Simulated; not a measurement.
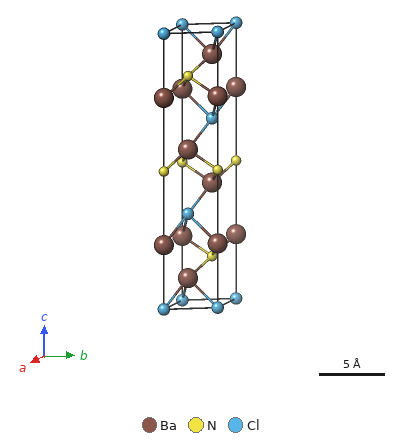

**Figure 1.** The structure as given in the input (ball-and-stick view of the cell 3 times as large as that of the calculation, set on its symmetry axes, seen slightly off an axis). Near neighbours in the crystal (not all of them lie inside the picture): Ba has 3 Cl at 3.28 Å and 3 N at 2.84 Å; N has 6 Ba at 2.84 Å; Cl has 6 Ba at 3.28 Å.

## What a change does: single-point calculation on Ba$_{2}$NCl

System: Ba$_{2}$NCl (R-3m, 4 atoms in the cell).
Method of run 1: DFT PBE, scalar-relativistic, plane waves, PAW, no spin polarisation.

The structure derives from a Materials Project entry. Text and figures count atoms from 1; the logs count them from 0 in places.

**Input, run 1**
```yaml
crystal:
  lattice:
    - [2.1194891616, 1.223687638, 7.24526175]
    - [-2.1194891616, 1.223687638, 7.24526175]
    - [0.0, -2.447375276, 7.24526175]
  atoms:
    - { symbol: Ba, position: [0.2331040838, 0.2331040838, 0.2331040838] }
    - { symbol: Ba, position: [0.7668959162, 0.7668959162, 0.7668959162] }
    - { symbol: "N", position: [0.5, 0.5, 0.5] }
    - { symbol: Cl, position: [0.0, 0.0, 0.0] }
basis:
  ecutwfc: 520.0
kpoints:
  mp_grid: { grid: [9, 9, 9] }
hamiltonian:
  xc: pbe
scf:
  occupations: { method: gaussian, width: 0.05 }
output:
  forces: true
  stress: true
  eigenvalues: true
```

Launched with:
```bash
dft run input.yaml --threads 1 --pin off --max-ram 2048MiB --backend cpu --events-out ev --progress --plain --runs-dir out
```

Hardware: 1 thread of Arm Neoverse V2, 24 GiB of memory available, shared host.

**Output, shortened to warnings, some set-up lines, iterations and results (run 1)**
```
Basis set: ecut = 520 eV, 3033 PW (Γ), FFT grids on a1−a3, a2−a3, a3, exchange–correlation on 64×64×120 points (8 copies of the dense FFT grid, shifted against one another)
Symmetry: 12 space group operations
k-points: 85 of 729
Initial density: superposition of atomic densities (neutral atoms: chi_scale 0, normalization atom), corrected by the library's trained network
[...]
SCF iter   1: F=—  HF=-13367.872513 eV  |F-HF|=—  |Δ(HF+E_count)|=         —  Δρ=8.21e-4  dr2=6.69e-4  ethr=1.77e-3  ⟨swp⟩=7.5  Hψ=9902  notcnv=0
SCF iter   2: F=—  HF=-13367.872795 eV  |F-HF|=—  |Δ(HF+E_count)|=   2.82e-4  Δρ=7.39e-4  dr2=8.68e-4  ethr=2.09e-6  ⟨swp⟩=2.5  Hψ=3823  notcnv=0
SCF iter   3: F=—  HF=-13367.872786 eV  |F-HF|=—  |Δ(HF+E_count)|=   8.45e-6  Δρ=3.92e-4  dr2=1.76e-4  ethr=2.09e-6  ⟨swp⟩=2.1  Hψ=2351  notcnv=0
SCF iter   4: F=—  HF=-13367.872870 eV  |F-HF|=—  |Δ(HF+E_count)|=   8.42e-5  Δρ=1.62e-4  dr2=2.97e-5  ethr=5.51e-7  ⟨swp⟩=2.0  Hψ=2890  notcnv=0
SCF iter   5: F=—  HF=-13367.872881 eV  |F-HF|=—  |Δ(HF+E_count)|=   1.10e-5  Δρ=8.88e-5  dr2=1.21e-5  ethr=9.29e-8  ⟨swp⟩=2.0  Hψ=2081  notcnv=0
SCF iter   6: F=—  HF=-13367.872884 eV  |F-HF|=—  |Δ(HF+E_count)|=   2.80e-6  Δρ=1.66e-5  dr2=3.38e-7  ethr=3.77e-8  ⟨swp⟩=2.0  Hψ=2715  notcnv=0
SCF iter   7: F=-13367.872885 eV  HF=-13367.872885 eV  |F-HF|=1.61e-9  |Δ(HF+E_count)|=   2.94e-7  Δρ=3.96e-6  dr2=3.27e-8  ethr=3.13e-10  ⟨swp⟩=7.0  Hψ=8613  notcnv=0
SCF 1 converged in 7 iterations: F = -13367.872885 eV  dr2 = 3.27e-8
SCF converged after 7 iterations
Free energy (F): -13367.872885 eV
Harris-Foulkes:  -13367.872885 eV  (|F-HF|=1.61e-9)
Internal energy: -13367.872885 eV  (E = F + TS)
E sigma→0 (E₀):  -13367.872885 eV
Fermi energy:    8.453613 eV
--- Per-component energies (eV) ---
  E_band       = -86.714511
  E_kinetic    = 626.883411
  E_local      = -994.143926  (includes V_loc(G=0)·N_el)
  E_nonlocal   = 188.437374
  E_hartree    = 325.298306
  E_xc         = -505.210612
  E_vxc        = -472.043400  (∫ρ·V_xc dr)
  E_paw        = -11237.399362  (= ΣΔE_a)
  E_vpaw       = -86.448493  (= ΣTr[D̂ρ^β])
  E_aug_tail   = 0.000034  (compensation charges beyond the density's cutoff)
  E_ewald      = -1771.738109
  E_smearing   = -0.000000  (= −TS)
  E_closure    = 0.000000  (closes the sum)
  Σ components = -13367.872885   (vs F -13367.872885, Δ=0.00e0)
--- Forces (eV/Å), atoms counted from 1 ---
  atom   1  Ba    -0.00000000    -0.00000000    -0.26306242
  atom   2  Ba     0.00000000     0.00000000     0.26306242
  atom   3  N     -0.00000000    -0.00000000     0.00000000
  atom   4  Cl     0.00000000    -0.00000000     0.00000000
  max |Σ_I F_I| component: 1.11e-16 eV/Å
--- Stress (GPa, compression-positive) ---
       -1.172755       0.000000      -0.000000
        0.000000      -1.172755       0.000000
       -0.000000       0.000000       1.903719
  P = ⅓ Tr σ = -0.1473 GPa (-1.473 kbar)
```

For run 2 the input was changed thus:
```diff
-    - { symbol: Ba, position: [0.2331040838, 0.2331040838, 0.2331040838] }
-    - { symbol: Ba, position: [0.7668959162, 0.7668959162, 0.7668959162] }
+    - { symbol: Ba, position: [0.2244001855, 0.2244001855, 0.2244001855] }
+    - { symbol: Ba, position: [0.7755998145, 0.7755998145, 0.7755998145] }
```

Predict how the results change.

With the same functional and potentials, run 2 lies 55.9 meV per atom higher. The gap on the mesh goes from 0.96 to 1.14 eV. The pressure goes from −0.15 to 1.39 GPa. The largest force goes from 0.263 to 1.378 eV/Å. The number of SCF iterations is the same.

**Output, shortened to warnings, some set-up lines, iterations and results (run 2)**
```
Basis set: ecut = 520 eV, 3033 PW (Γ), FFT grids on a1−a3, a2−a3, a3, exchange–correlation on 64×64×120 points (8 copies of the dense FFT grid, shifted against one another)
Symmetry: 12 space group operations
k-points: 85 of 729
Initial density: superposition of atomic densities (neutral atoms: chi_scale 0, normalization atom), corrected by the library's trained network
[...]
SCF iter   1: F=—  HF=-13367.649158 eV  |F-HF|=—  |Δ(HF+E_count)|=         —  Δρ=1.28e-3  dr2=2.26e-3  ethr=1.77e-3  ⟨swp⟩=8.7  Hψ=10455  notcnv=0
SCF iter   2: F=—  HF=-13367.648815 eV  |F-HF|=—  |Δ(HF+E_count)|=   3.43e-4  Δρ=8.23e-4  dr2=6.21e-4  ethr=7.08e-6  ⟨swp⟩=2.1  Hψ=3660  notcnv=0
SCF iter   3: F=—  HF=-13367.649025 eV  |F-HF|=—  |Δ(HF+E_count)|=   2.10e-4  Δρ=4.36e-4  dr2=2.05e-4  ethr=1.94e-6  ⟨swp⟩=2.0  Hψ=2295  notcnv=0
SCF iter   4: F=—  HF=-13367.649172 eV  |F-HF|=—  |Δ(HF+E_count)|=   1.47e-4  Δρ=1.87e-4  dr2=5.56e-5  ethr=6.42e-7  ⟨swp⟩=2.0  Hψ=2295  notcnv=0
SCF iter   5: F=—  HF=-13367.649202 eV  |F-HF|=—  |Δ(HF+E_count)|=   3.00e-5  Δρ=5.71e-5  dr2=6.37e-6  ethr=1.74e-7  ⟨swp⟩=2.0  Hψ=2210  notcnv=0
SCF iter   6: F=—  HF=-13367.649208 eV  |F-HF|=—  |Δ(HF+E_count)|=   5.74e-6  Δρ=1.17e-5  dr2=2.05e-7  ethr=1.99e-8  ⟨swp⟩=2.0  Hψ=2822  notcnv=0
SCF iter   7: F=-13367.649208 eV  HF=-13367.649208 eV  |F-HF|=8.00e-9  |Δ(HF+E_count)|=   1.73e-7  Δρ=4.04e-6  dr2=2.54e-8  ethr=3.13e-10  ⟨swp⟩=6.6  Hψ=8580  notcnv=0
SCF 1 converged in 7 iterations: F = -13367.649208 eV  dr2 = 2.54e-8
SCF converged after 7 iterations
Free energy (F): -13367.649208 eV
Harris-Foulkes:  -13367.649208 eV  (|F-HF|=8.00e-9)
Internal energy: -13367.649208 eV  (E = F + TS)
E sigma→0 (E₀):  -13367.649208 eV
Fermi energy:    8.478494 eV
--- Per-component energies (eV) ---
  E_band       = -88.161553
  E_kinetic    = 629.492588
  E_local      = -1085.889957  (includes V_loc(G=0)·N_el)
  E_nonlocal   = 188.789001
  E_hartree    = 369.696242
  E_xc         = -506.002663
  E_vxc        = -473.126739  (∫ρ·V_xc dr)
  E_paw        = -11237.761286  (= ΣΔE_a)
  E_vpaw       = -86.820883  (= ΣTr[D̂ρ^β])
  E_aug_tail   = 0.000034  (compensation charges beyond the density's cutoff)
  E_ewald      = -1725.973167
  E_smearing   = -0.000000  (= −TS)
  E_closure    = -0.000000  (closes the sum)
  Σ components = -13367.649208   (vs F -13367.649208, Δ=0.00e0)
--- Forces (eV/Å), atoms counted from 1 ---
  atom   1  Ba     0.00000000    -0.00000000     1.37752516
  atom   2  Ba    -0.00000000     0.00000000    -1.37752516
  atom   3  N      0.00000000     0.00000000     0.00000000
  atom   4  Cl    -0.00000000     0.00000000    -0.00000000
  max |Σ_I F_I| component: 4.44e-16 eV/Å
--- Stress (GPa, compression-positive) ---
        0.327269       0.000000      -0.000000
        0.000000       0.327269       0.000000
       -0.000000       0.000000       3.523702
  P = ⅓ Tr σ = 1.3927 GPa (13.927 kbar)
```

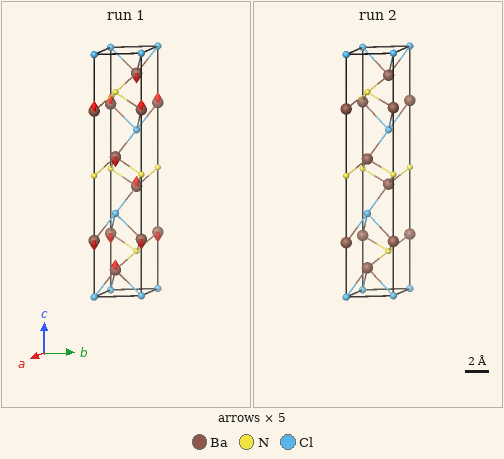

**Figure 2.** The two input geometries at one scale (ball-and-stick view of the cell 3 times as large as that of the calculation, set on its symmetry axes, seen slightly off an axis). The red arrows on the first give the shifts of the atoms relative to the cell, magnified 5 times. The largest moves, 0.19 Å, are those of Ba atoms. Cl and N stay in place. The lattice vectors keep their values. Among the contacts that change: Ba–Cl 3.277 → 3.405 Å, Ba–N 2.842 → 2.750 Å.

**The two runs side by side**

```csv
quantity,run 1,run 2
outcome,converged,converged
free energy per atom (eV),−3341.9682,−3341.9123
gap on the mesh (eV),0.96,1.14
pressure (GPa),−0.15,1.39
largest force (eV/Å),0.263,1.378
SCF iterations,7,7
irreducible k-points,85,85
plane waves at Γ,3033,3033
wall time (shared host),15 s,15 s
```
